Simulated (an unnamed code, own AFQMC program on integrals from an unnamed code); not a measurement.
# N₂H₂ (singlet): quantum Monte Carlo beside coupled cluster at scale of all distances = 1.758, cc-pVDZ

How near does AFQMC come to the top of the ladder for N₂H₂ (singlet)?

Program: unnamed code, Gaussian basis, and an in-house AFQMC program on its integrals; all values are calculated. Level of theory: cc-pVDZ, frozen cores. These are calculated values, not measurements.

To be run: PBE (unrestricted); r2SCAN (unrestricted); PBE0 (unrestricted); B3LYP (unrestricted); wB97M-V (unrestricted); B2PLYP (unrestricted); CCSD(T) on RHF; CCSDT(Q) on RHF; Phaseless AFQMC, CISD trial on RHF; UHF; Phaseless AFQMC, CISD trial on UHF.

15 further runs of the same task are left out: 3 for a known fault of the program, 12 that didn't finish.

## Step 1: The system

The geometry derives from a PBE0/def2-TZVP stationary point (not a proven minimum). All distances are scaled together.

4 atoms, charge 0, spin multiplicity 1.

Atoms are counted from 1 here; the program's logs count them from 0.

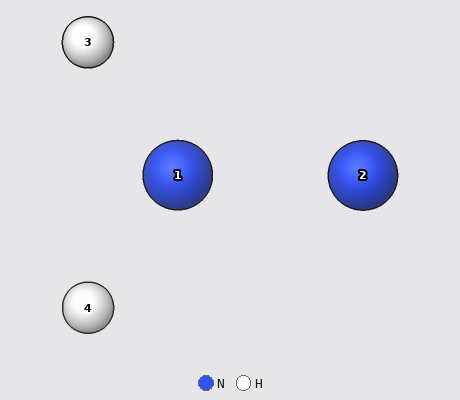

The geometry (nitrogen blue, hydrogen white); atoms are numbered from 1 in the order of the file.

## Step 2: PBE (unrestricted)

in.yaml reads:

```yaml
crystal:
  periodic: [false, false, false]
  atoms:
    - {symbol: N, position_ang: [0.000000, 0.000000, 0.918047]}
    - {symbol: N, position_ang: [0.000000, 0.000000, -1.197824]}
    - {symbol: H, position_ang: [0.000000, 1.520869, 1.943942]}
    - {symbol: H, position_ang: [0.000000, -1.520869, 1.943942]}
basis:
  gaussian: {orbitals: cc-pVDZ}
magnetization: {spin_polarized: true, initial_magnetization: 0}
hamiltonian: {xc: {name: PBE}}
output: {orbitals: {seedname: orbitals}}
```

Started as:

```console
> dft run in.yaml --threads 1 --pin off --events-out ev --progress --plain --max-ram 1382MiB
```

Output:

```text
Functional definition: PBE
  name "PBE"
  cite "Perdew, Burke & Ernzerhof, Phys. Rev. Lett. 77, 3865 (1996) doi:10.1103/PhysRevLett.77.3865"
  parent pbe
  parameter kappa = 0.804
  parameter beta = 0.06672455060314922
  exchange = pbe_x(kappa = kappa, mu = beta*pi^2/3)
  correlation = pbe_c(beta = beta)
512 factors; their error is unknown
mean field evaluation 1: about -2990.0504 eV, gradient 2.3e1 eV
mean field evaluation 2: about -2931.1287 eV, gradient 6.7e1 eV
mean field evaluation 4: about -2957.9767 eV, gradient 7.6e1 eV
mean field evaluation 8: about -2994.1553 eV, gradient 5.0e-2 eV
mean field evaluation 16: about -2994.2974 eV, gradient 1.3e0 eV
mean field evaluation 32: about -2994.6799 eV, gradient 1.8e0 eV
mean field evaluation 64: about -2995.9089 eV, gradient 8.4e-1 eV
mean field evaluation 96: about -2995.6559 eV, gradient 1.1e-1 eV
mean field evaluation 128: about -2995.9454 eV, gradient 2.3e0 eV
mean field -2995.98808970 eV, -110.1005315429 hartree, gradient 2.5e-5 eV, S^2 1.942890; 17 other end points of the search recorded, 0 dependent functions left out
reference -2995.98811550 eV, -110.1005324909 hartree; 8, 8 occupied and 30, 30 virtual orbitals, 512 factors
Total energy: -2995.98811550 eV, -110.1005324909 hartree
```

It took 3.2 s on 1 thread of AMD EPYC 9R14 (Zen 4), shared host.

From the report: ⟨S²⟩ of the determinant 1.943 (pure singlet: 0.00). The determinant is far from a pure spin state, so its energy mixes those of several spin states (harmless only where they are near-degenerate, as at dissociation).

## Step 3: r2SCAN (unrestricted)

in.yaml, as its differences from that of step 2:

```diff
@@ -10,3 +10,2 @@
 magnetization: {spin_polarized: true, initial_magnetization: 0}
-hamiltonian: {xc: {name: PBE}}
-output: {orbitals: {seedname: orbitals}}
+hamiltonian: {xc: {name: r2SCAN}}
```

Same command.

Output (excerpt; [...] marks lines left out):

```text
Functional definition: r2SCAN
  name "r2SCAN"
  cite "Furness, Kaplan, Ning, Perdew & Sun, J. Phys. Chem. Lett. 11, 8208 (2020) doi:10.1021/acs.jpclett.0c02405"
  cite "Furness, Kaplan, Ning, Perdew & Sun, J. Phys. Chem. Lett. 11, 9248 (2020) doi:10.1021/acs.jpclett.0c03077"
  parent r2scan
[...]
512 factors; their error is unknown
[...]
mean field -2997.86203253 eV, -110.1693976715 hartree, gradient 9.4e-6 eV, S^2 2.553215; 10 other end points of the search recorded, 0 dependent functions left out
reference -2997.86204136 eV, -110.1693979963 hartree; 8, 8 occupied and 30, 30 virtual orbitals, 512 factors
Total energy: -2997.86204136 eV, -110.1693979963 hartree
```

Wall time 9 s (1 thread of AMD EPYC 9R14 (Zen 4), shared host).

From the report: ⟨S²⟩ of the determinant 2.553 (pure singlet: 0.00). The determinant is far from a pure spin state, so its energy mixes those of several spin states (harmless only where they are near-degenerate, as at dissociation).

## Step 4: PBE0 (unrestricted)

in.yaml, as its differences from that of step 3:

```diff
@@ -10,2 +10,3 @@
 magnetization: {spin_polarized: true, initial_magnetization: 0}
-hamiltonian: {xc: {name: r2SCAN}}
+hamiltonian: {xc: {name: PBE0}}
+output: {orbitals: {seedname: orbitals}}
```

Launched as before.

Output (excerpt; [...] marks lines left out):

```text
Functional definition: PBE0
  name "PBE0"
  cite "Adamo & Barone, J. Chem. Phys. 110, 6158 (1999) doi:10.1063/1.478522"
  cite "Perdew, Burke & Ernzerhof, Phys. Rev. Lett. 77, 3865 (1996) doi:10.1103/PhysRevLett.77.3865"
  parent pbe
[...]
361 factors; integrals over basis functions are off by at most 1.4e-3 eV
[...]
mean field -2995.57905674 eV, -110.0854998590 hartree, gradient 2.5e-6 eV, S^2 2.663283; 13 other end points of the search recorded, 0 dependent functions left out
reference -2995.57907725 eV, -110.0855006125 hartree; 8, 8 occupied and 30, 30 virtual orbitals, 361 factors
Total energy: -2995.57907725 eV, -110.0855006125 hartree
```

Run time: 4.2 s. Hardware: 1 thread of AMD EPYC 9R14 (Zen 4), shared host.

From the report: ⟨S²⟩ of the determinant 2.663 (pure singlet: 0.00). The determinant is far from a pure spin state, so its energy mixes those of several spin states (harmless only where they are near-degenerate, as at dissociation).

## Step 5: B3LYP (unrestricted)

in.yaml, as its differences from that of step 4:

```diff
@@ -10,3 +10,2 @@
 magnetization: {spin_polarized: true, initial_magnetization: 0}
-hamiltonian: {xc: {name: PBE0}}
-output: {orbitals: {seedname: orbitals}}
+hamiltonian: {xc: {name: B3LYP}}
```

The command is unchanged.

Output (excerpt; [...] marks lines left out):

```text
Functional definition: B3LYP
  name "B3LYP"
  cite "Stephens, Devlin, Chabalowski & Frisch, J. Phys. Chem. 98, 11623 (1994) doi:10.1021/j100096a001"
  cite "Becke, Phys. Rev. A 38, 3098 (1988) doi:10.1103/PhysRevA.38.3098"
  cite "Lee, Yang & Parr, Phys. Rev. B 37, 785 (1988) doi:10.1103/PhysRevB.37.785"
  cite "Vosko, Wilk & Nusair, Can. J. Phys. 58, 1200 (1980) doi:10.1139/p80-159"
[...]
361 factors; integrals over basis functions are off by at most 1.4e-3 eV
[...]
mean field -2999.30043676 eV, -110.2222580521 hartree, gradient 3.8e-6 eV, S^2 2.500663; 11 other end points of the search recorded, 0 dependent functions left out
reference -2999.30062428 eV, -110.2222649433 hartree; 8, 8 occupied and 30, 30 virtual orbitals, 361 factors
Total energy: -2999.30062428 eV, -110.2222649433 hartree
```

It took 3.7 s on 1 thread of AMD EPYC 9R14 (Zen 4), shared host.

From the report: ⟨S²⟩ of the determinant 2.501 (pure singlet: 0.00). The determinant is far from a pure spin state, so its energy mixes those of several spin states (harmless only where they are near-degenerate, as at dissociation).

## Step 6: wB97M-V (unrestricted)

in.yaml, as its differences from that of step 5:

```diff
@@ -10,2 +10,3 @@
 magnetization: {spin_polarized: true, initial_magnetization: 0}
-hamiltonian: {xc: {name: B3LYP}}
+hamiltonian: {xc: {name: wB97M-V}}
+output: {orbitals: {seedname: orbitals}}
```

Launched as before.

Output (excerpt; [...] marks lines left out):

```text
Functional definition: wB97M-V
  name "wB97M-V"
  cite "Mardirossian & Head-Gordon, J. Chem. Phys. 144, 214110 (2016) doi:10.1063/1.4952647"
  cite "Becke, J. Chem. Phys. 107, 8554 (1997) doi:10.1063/1.475007"
  cite "Vydrov & Van Voorhis, J. Chem. Phys. 133, 244103 (2010) doi:10.1063/1.3521275"
  # Of w^i u^j: cxij and so on, Table III.
[...]
  gx(w, u) = 1 - cx + cx01*u + cx10*w
  gss(w, u) = css00 + css04*u^4 + css10*w + css20*w^2 + css43*w^4*u^3
  gos(w, u) = cos00 + cos10*w + (cos20 + cos21*u)*w^2 + (cos60 + cos61*u)*w^6
[...]
      + integral(e_c_pw_mod_opposite_spin*gos(b97_w_opposite, b97_u_opposite)) + vv10(b, c)
361 factors; integrals over basis functions are off by at most 1.4e-3 eV
100 factors; integrals over basis functions are off by at most 1.9e-5 eV
[...]
mean field -2997.46936856 eV, -110.1549675370 hartree, gradient 1.7e-6 eV, S^2 2.956482; 7 other end points of the search recorded, 0 dependent functions left out
reference -2997.46939620 eV, -110.1549685524 hartree; 8, 8 occupied and 30, 30 virtual orbitals, 361 factors
Total energy: -2997.46939620 eV, -110.1549685524 hartree
```

It took 8.5 s on 1 thread of AMD EPYC 9R14 (Zen 4), shared host.

From the report: ⟨S²⟩ of the determinant 2.956 (pure singlet: 0.00). The determinant is far from a pure spin state, so its energy mixes those of several spin states (harmless only where they are near-degenerate, as at dissociation).

## Step 7: B2PLYP (unrestricted)

in.yaml, as its differences from that of step 6:

```diff
@@ -10,3 +10,3 @@
 magnetization: {spin_polarized: true, initial_magnetization: 0}
-hamiltonian: {xc: {name: wB97M-V}}
-output: {orbitals: {seedname: orbitals}}
+hamiltonian: {xc: {name: B2PLYP}}
+correlation: {electrons: outside_noble_gas}
```

The command is unchanged.

Output (excerpt; [...] marks lines left out):

```text
Functional definition: B2PLYP
  name "B2PLYP"
  cite "Grimme, J. Chem. Phys. 124, 034108 (2006) doi:10.1063/1.2148954"
  cite "Becke, Phys. Rev. A 38, 3098 (1988) doi:10.1103/PhysRevA.38.3098"
  cite "Lee, Yang & Parr, Phys. Rev. B 37, 785 (1988) doi:10.1103/PhysRevB.37.785"
[...]
361 factors; integrals over basis functions are off by at most 1.4e-3 eV
[...]
mean field -2994.43895236 eV, -110.0436017956 hartree, gradient 1.6e-6 eV, S^2 3.310502; 12 other end points of the search recorded, 0 dependent functions left out
2 core orbitals not correlated: weight in the atoms' cores, before any rotation towards them, 1.000 or more for the frozen orbitals, at most 0.000 for the correlated occupied ones
reference -2994.43907852 eV, -110.0436064318 hartree; 6, 6 occupied and 30, 30 virtual orbitals, 361 factors
second order -5.84100262 eV of doubles, -0.00000000 eV of singles
Total energy: -2996.01614923 eV, -110.1015627113 hartree
```

Run time: 4.5 s. Hardware: 1 thread of AMD EPYC 9R14 (Zen 4), shared host.

From the report: ⟨S²⟩ of the determinant 3.311 (pure singlet: 0.00). The determinant is far from a pure spin state, so its energy mixes those of several spin states (harmless only where they are near-degenerate, as at dissociation).

## Step 8: CCSD(T) on RHF

in.yaml, as its differences from that of step 7:

```diff
@@ -9,4 +9,3 @@
   gaussian: {orbitals: cc-pVDZ}
-magnetization: {spin_polarized: true, initial_magnetization: 0}
-hamiltonian: {xc: {name: B2PLYP}}
-correlation: {electrons: outside_noble_gas}
+magnetization: {spin_polarized: false}
+correlation: {method: ccsd_t, electrons: outside_noble_gas, hamiltonian_folder: ham}
```

Launched as before.

Output (excerpt; [...] marks lines left out):

```text
Functional definition: HF
  name "HF"
  cite "Fock, Z. Phys. 61, 126 (1930) doi:10.1007/BF01340294"
  parent pbe
[...]
361 factors; integrals over basis functions are off by at most 1.4e-3 eV
[...]
mean field -2976.89523849 eV, -109.3988822023 hartree, gradient 8.5e-7 eV, S^2 0.000000; 12 other end points of the search recorded, 0 dependent functions left out; unrestricted orbitals would lower it
[...]
determinant -2976.89523849 eV, -109.3988822023 hartree, with singles and doubles -2988.06414507 eV, -109.8093319488 hartree
determinant -2976.56896473 eV, -109.3868918630 hartree, with singles and doubles -2987.16512900 eV, -109.7762937174 hartree
determinant -2974.51640919 eV, -109.3114618382 hartree, with singles and doubles -2986.47225140 eV, -109.7508309353 hartree
determinant -2974.24114941 eV, -109.3013462279 hartree, with singles and doubles -2987.95637988 eV, -109.8053716509 hartree
[...]
determinant -2974.21580003 eV, -109.3004146551 hartree, with singles and doubles -2986.91166410 eV, -109.7669790542 hartree
determinant -2974.21580003 eV, -109.3004146551 hartree, with singles and doubles -2988.44356119 eV, -109.8232752340 hartree
unrestricted determinant -2986.20966916 eV, -109.7411812159 hartree, S^2 3.6396
2 core orbitals not correlated: weight in the atoms' cores, before any rotation towards them, 1.000 or more for the frozen orbitals, at most 0.000 for the correlated occupied ones
reference -2974.24114941 eV, -109.3013462279 hartree; 6, 6 occupied and 30, 30 virtual orbitals, 361 factors
second order -12.93245422 eV of doubles, -0.00000000 eV of singles
cycle   1  -10.95411067 eV  change    -1.8e0 eV  update   1.7e-1
[...]
cycle  31  -14.42982128 eV  change   -5.1e-6 eV  update   1.5e-6
perturbative correction -3.44415589 eV, -0.1265703946 hartree
WARN: the results are in doubt because among natural orbitals the method converges to other amplitudes
Total energy: -2992.11512659 eV, -109.9582027738 hartree
In doubt: among natural orbitals the method converges to other amplitudes
```

It took 2.4 s on 1 thread of AMD EPYC 9R14 (Zen 4), shared host.

From the report: correlation -17.8740 eV; T1 0.070; largest double amplitude 0.58. The program marks this result as in doubt; its last lines say why.

This run also writes the integrals to the folder ham.

[end of part 1 of 2]
